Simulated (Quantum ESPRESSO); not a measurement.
# Angle-resolved view of monolayer H-MoS2, part 5 of 6

Aim: the bands that angle-resolved photoemission would see on monolayer H-MoS2, and the vacuum level.

What experiments report for this system:
- Band energy, valence band maximum at K above that at Gamma: 0.16 eV (scanning tunnelling spectroscopy; monolayer grown on HOPG; 77 K; Difference of STS thresholds assigned to K and Gamma; monolayer on graphite). “Determination of band alignment in the single-layer MoS2/WSe2 heterojunction”, 2015, pmc:4518320.
- Spin–orbit splitting, valence band splitting at K: 144 meV (ARPES, EDC fit, hv=31 eV; MBE-grown epitaxial monolayer islands on graphene/Ir(111); 20 K; From a fit to the energy distribution curve at K; supported on graphene/Ir(111)). “Narrow photoluminescence peak of epitaxial MoS2 on graphene/Ir(111)”, 2018, arxiv:1809.01886.
- Band energy, valence band maximum at Gamma relative to Fermi level, monolayer: -1.68 eV (ARPES; CVD monolayer flake transferred onto epitaxial graphene on SiC; 300 K; Referenced to the Fermi level, so depends on doping and band alignment with the graphene/SiC substrate). “Large area molybdenum disulphide- epitaxial graphene vertical Van der Waals heterostructures”, 2016, pmc:4894673.

Quantum ESPRESSO 7.5; DFT, PBEsol, plane waves, ultrasoft GBRV pseudopotentials, scalar-relativistic (the session's first sound run).

So far, gap on the k-mesh (eV): step 3 (relaxation) 1.62.

## 7. With spin–orbit coupling: self-consistent run

This step: DFT, PBEsol, plane waves, norm-conserving PseudoDojo pseudopotentials, with spin-orbit coupling (Quantum ESPRESSO 7.5).

Spin–orbit coupling splits and shifts levels of heavy atoms, so the bands are solved again with spinors.

Contents of scf.in:

```
&control
  calculation = 'scf'
  prefix = 'pes'
  outdir = './tmp'
  pseudo_dir = './pp'
  tprnfor = .true.
/
&system
  ibrav = 0
  nat = 3
  ntyp = 2
  ecutwfc = 80.0
  ecutrho = 320.0
  occupations = 'smearing'
  nbnd = 42
  smearing = 'fd'
  degauss = 0.00147
  noncolin = .true.
  lspinorb = .true.
/
&electrons
  conv_thr = 1.8e-08
  mixing_beta = 0.3
  electron_maxstep = 120
  mixing_mode = 'local-TF'
/
ATOMIC_SPECIES
S 32.0600 S.upf
Mo 95.9500 Mo.upf
CELL_PARAMETERS angstrom
 3.168999940 0.000000000 0.000000000
 -1.584499970 2.744433170 0.000000000
 0.000000000 0.000000000 18.130295470
ATOMIC_POSITIONS crystal
S 0.666666670 0.333333330 0.585192230
Mo 0.333333330 0.666666670 0.500000000
S 0.666666670 0.333333330 0.414807770
K_POINTS automatic
12 12 1 0 0 0
```

Launch:

```bash
> OMP_NUM_THREADS=1 mpirun -n 4 pw.x -nk 4 -in scf.in > scf.out
```

The log of the run:

```text
[banner, memory and clock lines left out]
Program PWSCF v.7.5 starts

          URL

     Message from routine setup:
     using ibrav=0 with symmetry is DISCOURAGED, use correct ibrav instead

     G-vector sticks info

     bravais-lattice index     =            0
     lattice parameter (alat)  =       5.9885  a.u.
     unit-cell volume          =    1064.0851 (a.u.)^3
     number of atoms/cell      =            3
     number of atomic types    =            2
     number of electrons       =        26.00
     number of Kohn-Sham states=           42
     kinetic-energy cutoff     =      80.0000  Ry
     charge density cutoff     =     320.0000  Ry
     scf convergence threshold =      1.8E-08
     mixing beta               =       0.3000
     number of iterations used =            8  local-TF  mixing
     Exchange-correlation= PBESOL
                           (   1   4  10   8   0   0   0)
     Non magnetic calculation with spin-orbit

     celldm(1)=   5.988542  celldm(2)=   0.000000  celldm(3)=   0.000000
     celldm(4)=   0.000000  celldm(5)=   0.000000  celldm(6)=   0.000000

     crystal axes: (cart. coord. in units of alat)
               a(1) = (   1.000000   0.000000   0.000000 )
               a(2) = (  -0.500000   0.866025   0.000000 )
               a(3) = (   0.000000   0.000000   5.721141 )

     reciprocal axes: (cart. coord. in units 2 pi/alat)
               b(1) = (  1.000000  0.577351 -0.000000 )
               b(2) = (  0.000000  1.154701  0.000000 )
               b(3) = (  0.000000 -0.000000  0.174790 )

     PseudoPot. # 1 for S  read from file:
     ./pp/S.upf
     Pseudo is Norm-conserving + core correction, Zval =  6.0
     Generated using ONCVPSP code by D. R. Hamann
     Using radial grid of 1146 points, 10 beta functions with:
                l(1) =   0
                l(2) =   0
                l(3) =   1
                l(4) =   1
                l(5) =   1
                l(6) =   1
                l(7) =   2
                l(8) =   2
                l(9) =   2
               l(10) =   2

     PseudoPot. # 2 for Mo read from file:
     ./pp/Mo.upf
     Pseudo is Norm-conserving + core correction, Zval = 14.0
     Generated using ONCVPSP code by D. R. Hamann
     Using radial grid of 1640 points, 10 beta functions with:
                l(1) =   0
                l(2) =   0
                l(3) =   1
                l(4) =   1
                l(5) =   1
                l(6) =   1
                l(7) =   2
                l(8) =   2
                l(9) =   2
               l(10) =   2

     atomic species   valence    mass     pseudopotential
     S                 6.00    32.06000     S ( 1.00)
     Mo               14.00    95.95000     Mo( 1.00)

     12 Sym. Ops. (no inversion) found

   Cartesian axes

     site n.     atom                  positions (alat units)
         1        S      tau(   1) = (   0.5000000   0.2886750   3.3479673  )
         2        Mo     tau(   2) = (  -0.0000000   0.5773500   2.8605705  )
         3        S      tau(   3) = (   0.5000000   0.2886750   2.3731737  )

     number of k points=    19  Fermi-Dirac smearing, width (Ry)=  0.0015
                       cart. coord. in units 2pi/alat
        k(    1) = (   0.0000000   0.0000000   0.0000000), wk =   0.0069444
        k(    2) = (   0.0000000   0.0962251   0.0000000), wk =   0.0416667
        k(    3) = (   0.0000000   0.1924502   0.0000000), wk =   0.0416667
        k(    4) = (   0.0000000   0.2886753   0.0000000), wk =   0.0416667
        k(    5) = (   0.0000000   0.3849004   0.0000000), wk =   0.0416667
        k(    6) = (   0.0000000   0.4811254   0.0000000), wk =   0.0416667
        k(    7) = (   0.0000000  -0.5773505   0.0000000), wk =   0.0208333
        k(    8) = (   0.0833333   0.1443376   0.0000000), wk =   0.0416667
        k(    9) = (   0.0833333   0.2405627   0.0000000), wk =   0.0833333
        k(   10) = (   0.0833333   0.3367878   0.0000000), wk =   0.0833333
        k(   11) = (   0.0833333   0.4330129   0.0000000), wk =   0.0833333
        k(   12) = (   0.0833333   0.5292380   0.0000000), wk =   0.0833333
        k(   13) = (   0.1666667   0.2886753   0.0000000), wk =   0.0416667
        k(   14) = (   0.1666667   0.3849004   0.0000000), wk =   0.0833333
        k(   15) = (   0.1666667   0.4811254   0.0000000), wk =   0.0833333
        k(   16) = (   0.1666667   0.5773505   0.0000000), wk =   0.0416667
        k(   17) = (   0.2500000   0.4330129   0.0000000), wk =   0.0416667
        k(   18) = (   0.2500000   0.5292380   0.0000000), wk =   0.0833333
        k(   19) = (   0.3333333   0.5773505   0.0000000), wk =   0.0138889

     Dense  grid:   102711 G-vectors     FFT dimensions: (  36,  36, 200)

     Initial potential from superposition of free atoms

     starting charge      25.9986, renormalised to      26.0000

     negative rho (up, down):  2.251E-05 0.000E+00
     Starting wfcs are   36 randomized atomic wfcs +    6 random wfcs

     per-process dynamical memory:   218.9 Mb

     Self-consistent Calculation

     iteration #  1     ecut=    80.00 Ry     beta= 0.30
     Davidson diagonalization with overlap
     ethr =  1.00E-02,  avg # of iterations =  7.1

     total energy              =    -184.84780789 Ry
     estimated scf accuracy    <       0.41228622 Ry

     iteration #  2     ecut=    80.00 Ry     beta= 0.30
     Davidson diagonalization with overlap
     ethr =  1.59E-03,  avg # of iterations =  1.5

     total energy              =    -184.79574336 Ry
     estimated scf accuracy    <       0.16647949 Ry

     iteration #  3     ecut=    80.00 Ry     beta= 0.30
     Davidson diagonalization with overlap
     ethr =  6.40E-04,  avg # of iterations =  4.5

     total energy              =    -184.81939734 Ry
     estimated scf accuracy    <       0.01956246 Ry

     iteration #  4     ecut=    80.00 Ry     beta= 0.30
     Davidson diagonalization with overlap
     ethr =  7.52E-05,  avg # of iterations =  6.1

     total energy              =    -184.81606145 Ry
     estimated scf accuracy    <       0.02183219 Ry

     iteration #  5     ecut=    80.00 Ry     beta= 0.30
     Davidson diagonalization with overlap
     ethr =  7.52E-05,  avg # of iterations =  2.0

     total energy              =    -184.81977109 Ry
     estimated scf accuracy    <       0.00118510 Ry

     iteration #  6     ecut=    80.00 Ry     beta= 0.30
     Davidson diagonalization with overlap
     ethr =  4.56E-06,  avg # of iterations =  6.8

     total energy              =    -184.81949130 Ry
     estimated scf accuracy    <       0.00084234 Ry

     iteration #  7     ecut=    80.00 Ry     beta= 0.30
     Davidson diagonalization with overlap
     ethr =  3.24E-06,  avg # of iterations =  6.6

     total energy              =    -184.81968355 Ry
     estimated scf accuracy    <       0.00025885 Ry

     iteration #  8     ecut=    80.00 Ry     beta= 0.30
     Davidson diagonalization with overlap
     ethr =  9.96E-07,  avg # of iterations =  3.9

     negative rho (up, down):  5.065E-05 0.000E+00

     total energy              =    -184.81941166 Ry
     estimated scf accuracy    <       0.00090488 Ry

     iteration #  9     ecut=    80.00 Ry     beta= 0.30
     Davidson diagonalization with overlap
     ethr =  9.96E-07,  avg # of iterations =  4.2

     negative rho (up, down):  3.539E-04 0.000E+00

     total energy              =    -184.81963393 Ry
     estimated scf accuracy    <       0.00004982 Ry

     iteration # 10     ecut=    80.00 Ry     beta= 0.30
     Davidson diagonalization with overlap
     ethr =  1.92E-07,  avg # of iterations =  5.5

     negative rho (up, down):  3.091E-04 0.000E+00

     total energy              =    -184.81962857 Ry
     estimated scf accuracy    <       0.00004135 Ry

     iteration # 11     ecut=    80.00 Ry     beta= 0.30
     Davidson diagonalization with overlap
     ethr =  1.59E-07,  avg # of iterations =  4.1

     negative rho (up, down):  1.059E-05 0.000E+00

     total energy              =    -184.81963323 Ry
     estimated scf accuracy    <       0.00000376 Ry

     iteration # 12     ecut=    80.00 Ry     beta= 0.30
     Davidson diagonalization with overlap
     ethr =  1.45E-08,  avg # of iterations =  6.9

     negative rho (up, down):  1.383E-05 0.000E+00

     total energy              =    -184.81963431 Ry
     estimated scf accuracy    <       0.00000041 Ry

     iteration # 13     ecut=    80.00 Ry     beta= 0.30
     Davidson diagonalization with overlap
     ethr =  1.58E-09,  avg # of iterations =  4.3

     negative rho (up, down):  7.605E-06 0.000E+00

     total energy              =    -184.81963445 Ry
     estimated scf accuracy    <       0.00000005 Ry

     iteration # 14     ecut=    80.00 Ry     beta= 0.30
     Davidson diagonalization with overlap
     ethr =  1.95E-10,  avg # of iterations =  2.4

     total energy              =    -184.81963449 Ry
     estimated scf accuracy    <       0.00000003 Ry

     iteration # 15     ecut=    80.00 Ry     beta= 0.30
     Davidson diagonalization with overlap
     ethr =  1.07E-10,  avg # of iterations =  3.2

     End of self-consistent calculation

          k = 0.0000 0.0000 0.0000 ( 12967 PWs)   bands (ev):

   -61.1852 -61.1852 -36.9571 -36.9571 -34.5245 -34.5245 -34.3597 -34.3597
   -14.6453 -14.6453 -13.2512 -13.2512  -6.1932  -6.1932  -3.2157  -3.2157
    -3.1517  -3.1517  -2.2114  -2.2114  -2.0711  -2.0711  -1.9866  -1.9866
    -0.4286  -0.4286   2.3045   2.3045   2.3854   2.3854   2.6605   2.6605
     2.6613   2.6613   5.0314   5.0314   5.3295   5.3295   5.7136   5.7136
     6.3104   6.3104

          k = 0.0000 0.0962 0.0000 ( 12929 PWs)   bands (ev):

   -61.1825 -61.1825 -36.9644 -36.9644 -34.5277 -34.5277 -34.3776 -34.3776
   -14.5394 -14.5394 -13.2098 -13.2098  -6.0751  -6.0751  -3.4164  -3.4164
    -3.0708  -3.0708  -2.7642  -2.7642  -2.1956  -2.1956  -1.6300  -1.6300
    -0.4840  -0.4840   2.1989   2.1989   2.3681   2.3681   2.5176   2.5176
     2.5625   2.5625   5.2156   5.2156   5.4649   5.4649   6.1169   6.1169
     6.5153   6.5153

          k = 0.0000 0.1925 0.0000 ( 12897 PWs)   bands (ev):

   -61.1751 -61.1751 -36.9847 -36.9847 -34.5404 -34.5404 -34.4214 -34.4214
   -14.2384 -14.2384 -13.0921 -13.0921  -5.7810  -5.7810  -3.9345  -3.9345
    -3.4376  -3.4376  -2.7620  -2.7620  -2.5861  -2.5861  -1.5134  -1.5134
    -0.7330  -0.7330   1.9083   1.9083   2.1514   2.1514   2.2534   2.2534
     2.9713   2.9713   5.6353   5.6353   5.8582   5.8582   6.7010   6.7010
     7.4318   7.4318

          k = 0.0000 0.2887 0.0000 ( 12885 PWs)   bands (ev):

   -61.1650 -61.1650 -37.0137 -37.0137 -34.5738 -34.5738 -34.4624 -34.4624
[...]
8.1383   8.1384

          k = 0.0000 0.3849 0.0000 ( 12871 PWs)   bands (ev):

[...]
8.0160   8.0160

          k = 0.0000 0.4811 0.0000 ( 12818 PWs)   bands (ev):

[...]
8.3928   8.3928

          k = 0.0000-0.5774 0.0000 ( 12806 PWs)   bands (ev):

[...]
8.5876   8.5876

          k = 0.0833 0.1443 0.0000 ( 12917 PWs)   bands (ev):

[...]
7.1383   7.1426

          k = 0.0833 0.2406 0.0000 ( 12903 PWs)   bands (ev):

[...]
8.2297   8.2341

          k = 0.0833 0.3368 0.0000 ( 12894 PWs)   bands (ev):

[...]
8.0841   8.0911

          k = 0.0833 0.4330 0.0000 ( 12856 PWs)   bands (ev):

[...]
8.3397   8.3468

          k = 0.0833 0.5292 0.0000 ( 12814 PWs)   bands (ev):

[...]
8.6309   8.6337

          k = 0.1667 0.2887 0.0000 ( 12879 PWs)   bands (ev):

[...]
8.5419   8.7433

          k = 0.1667 0.3849 0.0000 ( 12867 PWs)   bands (ev):

[...]
8.5041   8.5043

          k = 0.1667 0.4811 0.0000 ( 12834 PWs)   bands (ev):

[...]
9.0413   9.1584

          k = 0.1667 0.5774 0.0000 ( 12812 PWs)   bands (ev):

[...]
8.9535   9.0077

          k = 0.2500 0.4330 0.0000 ( 12821 PWs)   bands (ev):

[...]
8.9153   8.9398

          k = 0.2500 0.5292 0.0000 ( 12813 PWs)   bands (ev):

[...]
-4.3612  -4.3492  -3.7519  -3.7073  -3.5476  -3.5072  -2.3970  -2.3907
    -0.7661  -0.6396   1.4442   1.4667   2.7318   2.7375   2.8676   2.9860
     4.3480   4.4173   6.5317   6.5884   7.6991   7.7670   8.8384   8.8452
     9.5135   9.5350

          k = 0.3333 0.5774 0.0000 ( 12822 PWs)   bands (ev):

   -61.1395 -61.1395 -37.0995 -37.0732 -34.6869 -34.6328 -34.5681 -34.5510
   -12.4696 -12.4011 -12.3564 -12.3523  -6.0165  -6.0098  -5.1604  -5.1249
    -4.6721  -4.6083  -4.0652  -4.0475  -3.3907  -3.3405  -2.5941  -2.5706
    -0.5750  -0.4277   1.1890   1.1922   2.6321   2.6651   3.1256   3.2658
     4.5013   4.5844   6.6825   6.8065   7.1424   7.1457   9.1156   9.1243
    10.0213  10.0486

     the Fermi energy is     0.1751 ev

!    total energy              =    -184.81963450 Ry
     estimated scf accuracy    <          1.3E-10 Ry
     smearing contrib. (-TS)   =      -0.00000000 Ry
     internal energy E=F+TS    =    -184.81963450 Ry

     The total energy is F=E-TS. E is the sum of the following terms:
     one-electron contribution =    -976.60012309 Ry
     hartree contribution      =     489.10550529 Ry
     xc contribution           =     -33.14612839 Ry
     ewald contribution        =     335.82111170 Ry

     convergence has been achieved in  15 iterations

     Forces acting on atoms (cartesian axes, Ry/au):

     atom    1 type  1   force =    -0.00000000   -0.00000000    0.00379815
     atom    2 type  2   force =     0.00000000    0.00000000    0.00000000
     atom    3 type  1   force =    -0.00000000   -0.00000000   -0.00379815

     Total force =     0.005371     Total SCF correction =     0.000005

     XML data file, charge density, pseudopotentials, collected wavefunctions

                                        0.00s GPU  (     380 calls)
```

Elapsed: 68 s, on 4 MPI ranks of AMD EPYC 9R45, shared host.

This step gave:

| Quantity | Value |
| --- | --- |
| free energy | -2514.5992 eV |
| Fermi energy | 0.1751 eV |
| gap on the k-mesh | 1.617 eV |

## 8. With spin–orbit coupling: planar potential

pp.x writes the bare plus Hartree potential and average.x takes its planar mean, whose flat part in the vacuum is the vacuum level.

Contents of pp.in:

```
&inputpp
  prefix = 'pes'
  outdir = './tmp'
  filplot = 'v.dat'
  plot_num = 11
/
```

Contents of average.in:

```
1
v.dat
1.0
400
3
3.779
```

Launch:

```bash
> OMP_NUM_THREADS=1 pp.x -in pp.in > pp.out
> OMP_NUM_THREADS=1 average.x < average.in > average.out
```

The log of the run:

```text
[banner, memory and clock lines left out]
Program POST-PROC v.7.5 starts

          URL

     ./tmp/pes.save/

     IMPORTANT: XC functional enforced from input :
     Exchange-correlation= PBESOL
                           (   1   4  10   8   0   0   0)
     Any further DFT definition will be discarded
     Please, verify this is what you really want

     G-vector sticks info

     Calling punch_plot, plot_num =  11
     Writing data to file  v.dat
     Message from routine chdens:
     namelist plot not found or invalid, exiting
```

Elapsed: 2.4 s, on 1 MPI rank.

This step gave:

- ionisation potential, upper face: 5.943 eV
- upper vacuum level less the lowest empty level (Kohn–Sham affinity): 4.326 eV
- ionisation potential, lower face: 5.943 eV

From the valence-band maximum. Planar mean, electrostatic potential against z:

| z (Å) | planar mean, electrostatic potential (eV) |
| --- | --- |
| 0 | 5.94 |
| 2 | 5.94 |
| 4 | 5.94 |
| 6 | 5.52 |
| 8 | -7.57 |
| 10 | -6.12 |
| 12 | 5.31 |
| 14 | 5.94 |
| 16 | 5.94 |
| 18 | 5.94 |

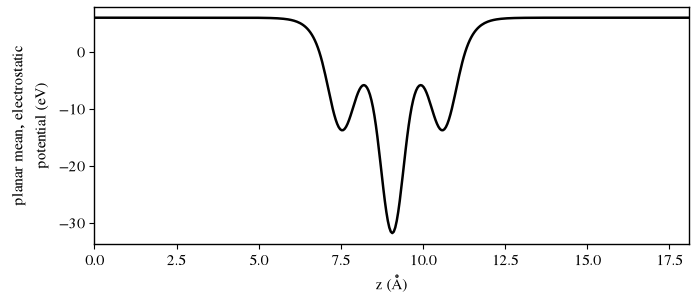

Planar mean, electrostatic potential against z.

(Part 5 of 6 ends here.)

[Logs are printed without paths, hosts, clocks, repeated set-up lines and the standing remarks that a program may print on its own settings, such as how far it seeks lower states.]

[Hosts, paths, dates, database ids (printed as entryN), source tags and the programs' standing remarks are cut or masked in the printed files.]

[Maps of the electrostatic potential energy from the unnamed code leave out the sawtooth potential of an applied field or a dipole correction, so their vacuum need not be flat; work functions include it.]
